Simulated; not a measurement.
Geometry relaxation of CdTe

System: CdTe (P6₃mc, 4 atoms in the cell).
Method: DFT r2SCAN, scalar-relativistic, plane waves, PAW, no spin polarisation.

The structure derives from a Materials Project entry. It belongs to a series of runs on one base structure; here: structure listed in a database for this formula (P6_3mc, No. 186).

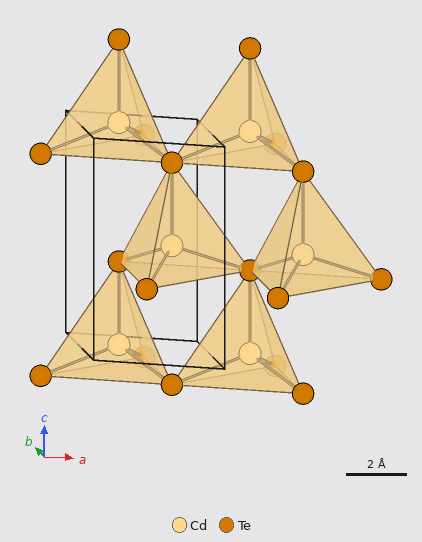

*The structure as given in the input (polyhedral view of the cell of the calculation, repeated 2 × 1 × 1, seen slightly off an axis; polyhedra are completed across the faces of the cell).*

**Summary**

```csv
quantity,value
outcome,converged
space group (tolerance 0.01 Å),P6₃mc (186)
electrons treated,72
free energy,−30528.2664 eV
Fermi energy,7.340 eV
gap on the k-point mesh,1.21 eV
pressure,0.03 GPa
final volume,141.03 Å³
largest force (length of the vector) at the end,under 0.001 eV/Å
final cell,"a = 4.631 Å, b = 4.631 Å, c = 7.592 Å, α = 90.00°, β = 90.00°, γ = 120.00°"
hardware,"1 thread of Intel Xeon (Granite Rapids), 32 GiB of memory available, shared host"
wall time,31 s
peak memory,0.78 GiB
```

**Input file**
```yaml
crystal:
  lattice:
    - [4.6332671542, 0.0, 0.0]
    - [-2.3166335771, 4.012527058, 0.0]
    - [0.0, 0.0, 7.60243218]
  atoms:
    - { symbol: Cd, position: [0.33333333, 0.66666667, 0.00036456] }
    - { symbol: Cd, position: [0.66666667, 0.33333333, 0.50036456] }
    - { symbol: Te, position: [0.33333333, 0.66666667, 0.37463544] }
    - { symbol: Te, position: [0.66666667, 0.33333333, 0.87463544] }
basis:
  ecutwfc: 500
kpoints:
  mp_grid: { grid: [6, 6, 4] }
hamiltonian:
  xc: r2scan
scf:
  occupations: { method: gaussian, width: 0.02 }
output:
  forces: true
  stress: true
  eigenvalues: true
relax:
  adjacent_minimum: "off"
  f_tol: 0.01
  max_steps: 80
  cell: { stress_tol: 0.05 }
```

Command:
```bash
dft run input.yaml --threads 1 --pin off --max-ram 3072MiB --backend cpu --events-out ev --progress --plain --runs-dir out
```

**Log**
```
Engine: dft, x86_64-unknown-linux-gnu
Pseudopotentials: kind: paw
Pseudopotential: Cd, paw, valence charge 20, recommended cutoff 500 eV (meta_gga), Cd.paw
Pseudopotential: Te, paw, valence charge 16, recommended cutoff 500 eV (meta_gga), Te.paw
Functional definition: r2SCAN
  parameter k0 = 0.174
  parameter k1 = 0.065
  parameter a1 = 4.9479
  exchange = r2scan_x(k0 = k0, k1 = k1, a1 = a1)
  correlation = r2scan_c
Crystal: 4 atoms, lattice volume = 141.338 Å³
Basis set: ecut = 500 eV, 3633 PW (Γ), exchange–correlation on 144×144×240 points (64 copies of the dense FFT grid, shifted against one another)
Bands: 44, of which v1, the nominal top of the filled ones, is band 36 counted from 1 (35 counted from 0)
Symmetry: 12 space group operations
Space group: P63mc (ITA 186), of the structure as read, at distance tolerance 5.2e-5 Å
k-points: 21 of 144 (time reversal used)
Non-local potential: Cd, projectors of the file, l = 0: 3, l = 1: 2, l = 2: 2, l = 3: 1
Non-local potential: Te, projectors of the file, l = 0: 2, l = 1: 2, l = 2: 2, l = 3: 2
PAW form: soft (Blöchl's): semilocal exchange-correlation on the pseudo side does not see the compensation charge
PAW frozen core: Cd, regenerated for the run's functional (the file was generated under x = pbe(κ = 0.804, μ = 0.2195149727645171), c = pbe(β = 0.06672455060314922))
PAW frozen core: Te, regenerated for the run's functional (the file was generated under x = pbe(κ = 0.804, μ = 0.2195149727645171), c = pbe(β = 0.06672455060314922))
PAW one-centre angular grid: Cd, 590 points (default); XC on 160 Gauss nodes
PAW one-centre angular grid: Te, 590 points (default); XC on 160 Gauss nodes
Initial density: superposition of atomic densities (neutral atoms: chi_scale 0, normalization atom), corrected by the library's trained network
Initial wavefunctions: pseudopotential atomic-orbital guess
Functional: x = r2scan, c = r2scan; τ floored in thin density (d = 2e-4 eV/Å³)
SCF iter   1: F=—  HF=-30528.252624 eV  |F-HF|=—  |Δ(HF+E_count)|=         —  Δρ=4.45e-3  dr2=1.68e-2  dr2_τ=2.15e-2  ethr=1.77e-3  ⟨swp⟩=7.7  Hψ=3816  notcnv=0  defer=2
preconditioner: auto → Resta (q_TF=auto, 2.438 Å⁻¹)  ε∞=3.5  [insulator: Δε(μ)=1.158 eV  Ē_g=11.913 eV  σ=0.020 eV  W_gap=1.00  n_scr=34 (ndim 8)  ℏωp=18.7 eV  f_vac=0.199  D(μ)=0.00/eV (n_scr^D=0)  ε∞_Penn≈3.5]
SCF iter   2: F=—  HF=-30528.264020 eV  |F-HF|=—  |Δ(HF+E_count)|=   1.14e-2  Δρ=2.40e-3  dr2=3.97e-3  dr2_τ=7.53e-4  ethr=2.34e-5  ⟨swp⟩=2.7  Hψ=1625  notcnv=0  defer=58
SCF iter   3: F=—  HF=-30528.266160 eV  |F-HF|=—  |Δ(HF+E_count)|=   2.14e-3  Δρ=6.05e-4  dr2=5.13e-4  dr2_τ=1.38e-5  ethr=5.51e-6  ⟨swp⟩=2.4  Hψ=1549  notcnv=0  defer=58
SCF iter   4: F=—  HF=-30528.266390 eV  |F-HF|=—  |Δ(HF+E_count)|=   2.30e-4  Δρ=1.30e-4  dr2=4.32e-5  dr2_τ=1.75e-6  ethr=7.13e-7  ⟨swp⟩=2.0  Hψ=1254  notcnv=0  defer=58
SCF iter   5: F=—  HF=-30528.266341 eV  |F-HF|=—  |Δ(HF+E_count)|=   4.93e-5  Δρ=5.49e-5  dr2=5.26e-6  dr2_τ=1.68e-7  ethr=6.00e-8  ⟨swp⟩=2.0  Hψ=1454  notcnv=0  defer=58
SCF iter   6: F=—  HF=-30528.266345 eV  |F-HF|=—  |Δ(HF+E_count)|=   4.05e-6  Δρ=1.11e-5  dr2=2.83e-7  dr2_τ=4.49e-9  ethr=7.31e-9  ⟨swp⟩=2.0  Hψ=1244  notcnv=0  defer=58
SCF iter   7: F=-30528.266345 eV  HF=-30528.266345 eV  |F-HF|=4.47e-9  |Δ(HF+E_count)|=   2.81e-7  Δρ=2.87e-6  dr2=1.43e-8  dr2_τ=2.95e-10  ethr=1.39e-10  ⟨swp⟩=10.2  Hψ=4053  notcnv=0
SCF 1 converged in 7 iterations: F = -30528.266345 eV  dr2 = 1.43e-8
  greatest PAW one-centre occupation: 1.001 electrons in one spin orbital (limit 2), on the Cd atom at site 1 (counted from 0), in its partial waves of l = 1
relax step   1: F+E_penalty+E_count = -30528.26634528 eV  Δ(F+E_penalty+E_count) = +0.000e0 eV  max|allowed force component| = 1.412e-4 eV/Å  Δτ_max = 0.0000 Å  P = -0.055 GPa  Ω = 141.338 Å³  (7 SCF iters, dr2 threshold 1.00e-7 eV, accepted)
Crystal: 4 atoms, lattice volume = 141.031 Å³
Initial density: handed on by an earlier stage of this run
Initial wavefunctions: those handed on with the density
iter 1 solved again at ethr=2.50e-8 eV; its pass at ethr=3.10e-3 eV (dr2=1.80e-5 eV) is discarded
SCF iter   1: F=—  HF=-30528.266037 eV  |F-HF|=—  |Δ(HF+E_count)|=         —  Δρ=1.12e-4  dr2=1.76e-5  dr2_τ=4.12e-4  ethr=2.50e-8  ⟨swp⟩=3.0  Hψ=4477  notcnv=0
preconditioner: auto → Resta (q_TF=auto, 2.439 Å⁻¹)  ε∞=3.5  [insulator: Δε(μ)=1.208 eV  Ē_g=11.882 eV  σ=0.020 eV  W_gap=1.00  n_scr=34 (ndim 8)  ℏωp=18.8 eV  f_vac=0.194  D(μ)=0.00/eV (n_scr^D=0)  ε∞_Penn≈3.5]
SCF iter   2: F=—  HF=-30528.266490 eV  |F-HF|=—  |Δ(HF+E_count)|=   4.53e-4  Δρ=4.85e-5  dr2=3.76e-6  dr2_τ=2.99e-7  ethr=2.44e-8  ⟨swp⟩=2.7  Hψ=1725  notcnv=0
SCF iter   3: F=—  HF=-30528.266446 eV  |F-HF|=—  |Δ(HF+E_count)|=   4.41e-5  Δρ=2.91e-5  dr2=1.56e-6  dr2_τ=4.68e-8  ethr=5.23e-9  ⟨swp⟩=2.0  Hψ=1632  notcnv=0
SCF iter   4: F=—  HF=-30528.266446 eV  |F-HF|=—  |Δ(HF+E_count)|=   2.07e-7  Δρ=7.13e-6  dr2=9.57e-8  dr2_τ=6.72e-9  ethr=2.17e-9  ⟨swp⟩=2.0  Hψ=1302  notcnv=0
SCF iter   5: F=-30528.266446 eV  HF=-30528.266446 eV  |F-HF|=5.80e-9  |Δ(HF+E_count)|=   1.73e-8  Δρ=3.27e-6  dr2=1.37e-8  dr2_τ=3.85e-10  ethr=2.40e-11  ⟨swp⟩=6.0  Hψ=3605  notcnv=0
SCF 2 converged in 5 iterations: F = -30528.266446 eV  dr2 = 1.37e-8
  greatest PAW one-centre occupation: 1.001 electrons in one spin orbital (limit 2), on the Cd atom at site 0 (counted from 0), in its partial waves of l = 1
relax step   2: F+E_penalty+E_count = -30528.26644623 eV  Δ(F+E_penalty+E_count) = -1.009e-4 eV  max|allowed force component| = 3.072e-4 eV/Å  Δτ_max = 0.0006 Å  P = +0.033 GPa  Ω = 141.031 Å³  energy of the carried Pulay correction = +6.895e-5 eV  (5 SCF iters, dr2 threshold 1.73e-8 eV, accepted)
Initial wavefunctions: pseudopotential atomic-orbital guess (no wavefunctions were taken with the density)
iter 1 solved again at ethr=2.39e-7 eV; its pass at ethr=3.10e-3 eV (dr2=1.72e-4 eV) is discarded
SCF iter   1: F=—  HF=-30528.266434 eV  |F-HF|=—  |Δ(HF+E_count)|=         —  Δρ=4.51e-6  dr2=1.22e-8  dr2_τ=2.17e-8  ethr=2.39e-7  ⟨swp⟩=3.7  Hψ=6217  notcnv=0
eigensolver tolerance schedule: the retry pair's looser diagonalisation over-reported the residual by 14096.34 of it (diagonalisation noise at an unbounded share of the residual, at the tolerance the schedule requests for it); recorded, not acted on — ethr = c·dr2/N_el stays at c = 1.0e-1
preconditioner: auto → Resta (q_TF=auto, 2.439 Å⁻¹)  ε∞=3.5  [insulator: Δε(μ)=1.214 eV  Ē_g=11.881 eV  σ=0.020 eV  W_gap=1.00  n_scr=34 (ndim 8)  ℏωp=18.8 eV  f_vac=0.195  D(μ)=0.00/eV (n_scr^D=0)  ε∞_Penn≈3.5]
SCF iter   2: F=—  HF=-30528.266380 eV  |F-HF|=—  |Δ(HF+E_count)|=   5.32e-5  Δρ=2.90e-6  dr2=7.56e-9  dr2_τ=8.46e-10  ethr=1.70e-11  ⟨swp⟩=4.0  Hψ=2183  notcnv=0
SCF iter   3: F=—  HF=-30528.266380 eV  |F-HF|=—  |Δ(HF+E_count)|=   4.10e-9  Δρ=1.44e-6  dr2=1.89e-9  dr2_τ=2.39e-10  ethr=1.05e-11  ⟨swp⟩=2.0  Hψ=1680  notcnv=0
SCF iter   4: F=—  HF=-30528.266380 eV  |F-HF|=—  |Δ(HF+E_count)|=  4.51e-10  Δρ=4.23e-7  dr2=2.16e-10  dr2_τ=1.79e-11  ethr=2.63e-12  ⟨swp⟩=2.0  Hψ=1512  notcnv=0
SCF iter   5: F=-30528.266380 eV  HF=-30528.266380 eV  |F-HF|=2.18e-11  |Δ(HF+E_count)|=  1.82e-11  Δρ=9.37e-8  dr2=2.30e-11  dr2_τ=2.92e-13  ethr=1.00e-12  ⟨swp⟩=4.0  Hψ=3157  notcnv=0
SCF 3 converged in 5 iterations: F = -30528.266380 eV  dr2 = 2.30e-11
relax step   3: F+E_penalty+E_count = -30528.26638039 eV  Δ(F+E_penalty+E_count) = +6.584e-5 eV  max|allowed force component| = 3.166e-4 eV/Å  Δτ_max = 0.0000 Å  P = +0.033 GPa  Ω = 141.031 Å³  stress off target by 3.54e-2 GPa  SCF on the basis re-selected at this cell (its energy is not comparable with the rows above)  (5 SCF iters)
```

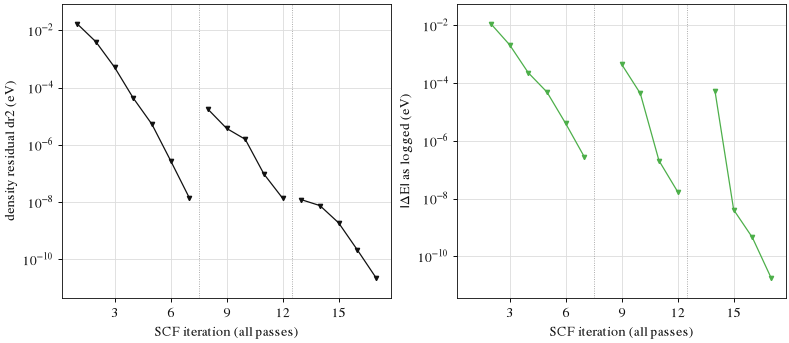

*Convergence of the self-consistent field: density residual dr2 and size of the energy change against the SCF iteration. The dotted lines part the SCF passes of the relaxation: geometry steps, rejected trials and re-solves on a re-selected basis.*

The passes take 7, 5 and 5 iterations.

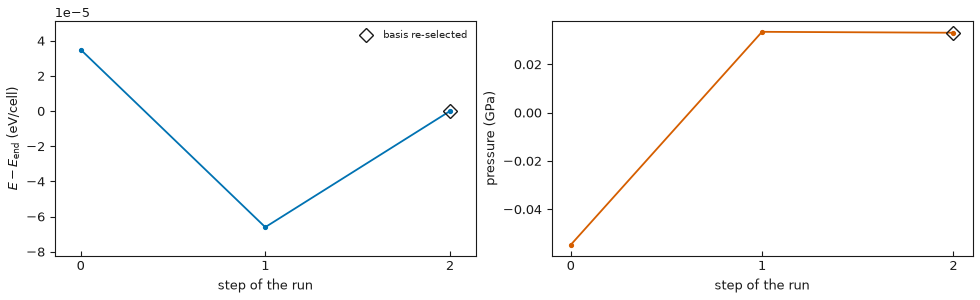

*Progress of the relaxation, step by step (the first geometry is step 0 here and step 1 in the log).*

The atoms keep their places relative to the cell (all moves are under 0.005 Å). The volume changes by −0.2 %, with a = b 4.633 → 4.631 Å (0.0 %), c 7.602 → 7.592 Å (−0.1 %). The space group stays P6_3mc (No. 186). The energy falls by 0.1 meV per cell of the calculation in 1 geometry step. The largest force component goes from 0.00014 to 0.00032 eV/Å. Pressure: −0.05 GPa at the start and 0.03 GPa at the end. A last SCF at the same geometry on a re-selected plane-wave basis shifts the energy by +0.1 meV per cell of the calculation. (Atoms are counted from 1 in the order of the input.)

```
basis re-selected at this cell: Δ(F+E_penalty+E_count) = +6.584e-5 eV, ΔP = -0.000 GPa vs the last step (what re-selecting the basis moved, of the pressure what is left beyond the Pulay correction that the steps carried, after the strain that the cell walked since its last selection, with what the two solves' SCF thresholds leave and, on support functions, any second-order correction that the steps lacked; it is no measure of the basis error at this ecutwfc). This SCF's stress stands 3.54e-2 GPa from its target on what of the cell is left free (relax.cell.stress_tol is 5.00e-2 GPa) and its largest allowed force component is 3.17e-4 eV/Å (relax.f_tol is 1.00e-2 eV/Å): within both
SCF converged after 5 iterations
Free energy (F): -30528.266380 eV
Harris-Foulkes:  -30528.266380 eV  (|F-HF|=2.18e-11)
Internal energy: -30528.266380 eV  (E = F + TS)
E sigma→0 (E₀):  -30528.266380 eV
Fermi energy:    7.340171 eV
--- Per-component energies (eV) ---
  E_band       = -1683.426934
  E_kinetic    = 1370.555232
  E_local      = -11019.245586  (includes V_loc(G=0)·N_el)
  E_nonlocal   = -551.296113
  E_hartree    = 5544.875176
  E_xc         = -566.435511
  E_vxc        = -714.528736  (∫ρ·V_xc dr)
  E_paw        = -17586.084976  (= ΣΔE_a)
  E_vpaw       = -1907.094229  (= ΣTr[D̂ρ^β])
  E_aug_tail   = -0.000065  (compensation charges beyond the density's cutoff)
  E_vtau       = 48.432509  (kinetic-family band-sum trace: ∫τ·v_τ [+ j·A + Jᵃ·Aᵃ] dr)
  E_ewald      = -7720.074707
  E_core_change = -0.559830  (= ΣΔE_core)
  E_smearing   = -0.000000  (= −TS)
  E_closure    = 0.000000  (closes the sum)
  Σ components = -30528.266380   (vs F -30528.266380, Δ=0.00e0)
--- Forces (eV/Å), atoms counted from 1 ---
  atom   1  Cd     0.00000000     0.00000000    -0.00031665
  atom   2  Cd    -0.00000000    -0.00000000    -0.00031665
  atom   3  Te     0.00000000     0.00000000     0.00031657
  atom   4  Te     0.00000000    -0.00000000     0.00031657
  max |Σ_I F_I| component: 1.60e-7 eV/Å
--- Stress (GPa, compression-positive) ---
        0.031963      -0.000000       0.000000
       -0.000000       0.031963       0.000000
        0.000000       0.000000       0.035396
  P = ⅓ Tr σ = 0.0331 GPa (0.331 kbar)
--- Band table (eV; the first three rows and the last of 21) ---
  k-point 0: bands = ["-98.1486", "-98.1486", "-58.3011", "-58.3010", "-58.3010", "-58.3010", "-58.3009", "-58.3009", "-29.9688", "-29.9687", "-29.9664", "-29.9664", "-29.9664", "-29.9664", "-29.9570", "-29.9570", "-29.9567", "-29.9567", "-4.6010", "-4.2266", "-1.7609", "-1.7550", "-1.7550", "-1.7089", "-1.7089", "-1.5260", "-1.5260", "-1.4970", "-1.4970", "-1.1584", "2.4332", "5.9755", "5.9755", "6.6675", "6.7332", "6.7332", "7.9469", "8.7667", "11.7270", "11.7270", "11.9591", "12.9114", "12.9114", "14.4053"]
  k-point 1: bands = ["-98.1486", "-98.1486", "-58.3011", "-58.3010", "-58.3010", "-58.3010", "-58.3010", "-58.3010", "-29.9688", "-29.9687", "-29.9664", "-29.9664", "-29.9664", "-29.9664", "-29.9570", "-29.9570", "-29.9567", "-29.9567", "-4.5440", "-4.2781", "-1.7493", "-1.7493", "-1.7168", "-1.7168", "-1.7166", "-1.5209", "-1.5209", "-1.5003", "-1.5003", "-1.3138", "2.9185", "5.5604", "6.0753", "6.0753", "6.6092", "6.6092", "8.8305", "8.8930", "11.7120", "11.8362", "11.8362", "12.6400", "12.6400", "13.8118"]
  k-point 2: bands = ["-98.1486", "-98.1486", "-58.3010", "-58.3010", "-58.3010", "-58.3010", "-58.3010", "-58.3010", "-29.9687", "-29.9687", "-29.9664", "-29.9664", "-29.9664", "-29.9664", "-29.9568", "-29.9568", "-29.9568", "-29.9568", "-4.4083", "-4.4083", "-1.7342", "-1.7342", "-1.7342", "-1.7342", "-1.5652", "-1.5652", "-1.5097", "-1.5097", "-1.5097", "-1.5097", "4.0937", "4.0937", "6.3303", "6.3303", "6.3303", "6.3303", "9.1539", "9.1539", "12.1682", "12.1682", "12.1682", "12.1682", "12.3663", "12.3663"]
  k-point 20: bands = ["-98.1486", "-98.1486", "-58.3010", "-58.3010", "-58.3010", "-58.3010", "-58.3010", "-58.3010", "-29.9685", "-29.9685", "-29.9664", "-29.9664", "-29.9663", "-29.9663", "-29.9567", "-29.9567", "-29.9567", "-29.9567", "-4.1370", "-4.1370", "-1.6611", "-1.6611", "-1.6561", "-1.6561", "-1.5267", "-1.5267", "-1.5228", "-1.5228", "-1.0104", "-1.0104", "2.5976", "2.5976", "4.3467", "4.3467", "5.6148", "5.6148", "10.0146", "10.0146", "12.0749", "12.0749", "12.7419", "12.7419", "14.6531", "14.6531"]
--- Relaxed structure (2 steps of the walk, 2 accepted, 1 SCFs on fresh bases) ---
  F+E_penalty+E_count = -30528.26638039 eV   max|allowed force component| = 3.166e-4 eV/Å   (the final SCF, on the basis selected at the relaxed cell)
  cell:  # Å, volume = 141.0307 Å³
    - [4.631435528887427, 3.389187596367623e-20, 1.5240021438970136e-19]
    - [-2.3157177644437135, 4.010940824006329, -7.620010719485068e-20]
    - [2.500637790922891e-19, 0.0, 7.591923331240452]
  atoms:
    - { symbol: Cd, position: [0.33333333333333337, 0.6666666666666667, 0.0002793505647360122] }
    - { symbol: Cd, position: [0.6666666666666667, 0.33333333333333337, 0.500279350564736] }
    - { symbol: Te, position: [0.33333333333333337, 0.6666666666666667, 0.37472064943526406] }
    - { symbol: Te, position: [0.6666666666666667, 0.33333333333333337, 0.8747206494352642] }
```

**Trajectory as extended XYZ (Å, eV, eV/Å), 3 frames, from step=1 to step=3**
```
4
Lattice="4.6333 0.0000 0.0000 -2.3166 4.0125 0.0000 0.0000 0.0000 7.6024" Properties=species:S:1:pos:R:3:forces:R:3 step=1 energy=-30528.26635 pressure_GPa=-0.05
Cd    0.0000    2.6750    0.0028    0.0000   0.0000   0.0001
Cd    2.3166    1.3375    3.8040    0.0000   0.0000   0.0001
Te    0.0000    2.6750    2.8481    0.0000   0.0000  -0.0001
Te    2.3166    1.3375    6.6494    0.0000   0.0000  -0.0001
4
Lattice="4.6314 0.0000 0.0000 -2.3157 4.0109 0.0000 0.0000 0.0000 7.5919" Properties=species:S:1:pos:R:3:forces:R:3 step=2 energy=-30528.26645 pressure_GPa=0.03
Cd    0.0000    2.6740    0.0021    0.0000   0.0000  -0.0003
Cd    2.3157    1.3370    3.7981    0.0000   0.0000  -0.0003
Te    0.0000    2.6740    2.8449    0.0000   0.0000   0.0003
Te    2.3157    1.3370    6.6408    0.0000   0.0000   0.0003
4
Lattice="4.6314 0.0000 0.0000 -2.3157 4.0109 0.0000 0.0000 0.0000 7.5919" Properties=species:S:1:pos:R:3:forces:R:3 step=3 energy=-30528.26638 pressure_GPa=0.03
Cd    0.0000    2.6740    0.0021    0.0000   0.0000  -0.0003
Cd    2.3157    1.3370    3.7981    0.0000   0.0000  -0.0003
Te    0.0000    2.6740    2.8449    0.0000   0.0000   0.0003
Te    2.3157    1.3370    6.6408    0.0000   0.0000   0.0003
```

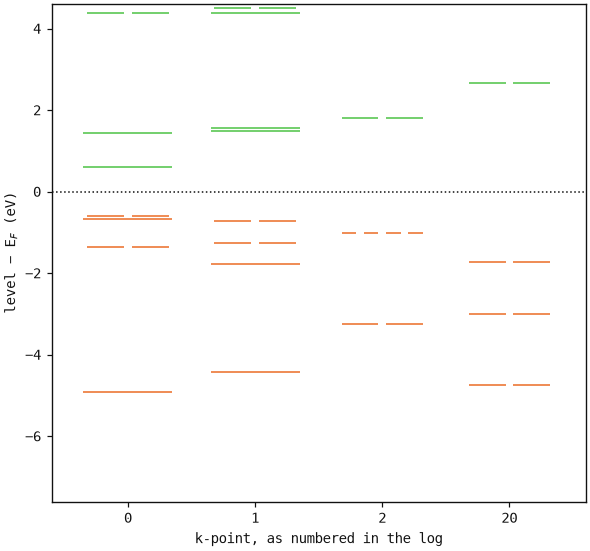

*Kohn–Sham levels near the Fermi level (dotted) at the few k-points that the log prints; levels within 0.02 eV of each other stand side by side.*

Among these points the highest filled and lowest empty levels are 1.21 eV apart, which is the gap on the mesh.
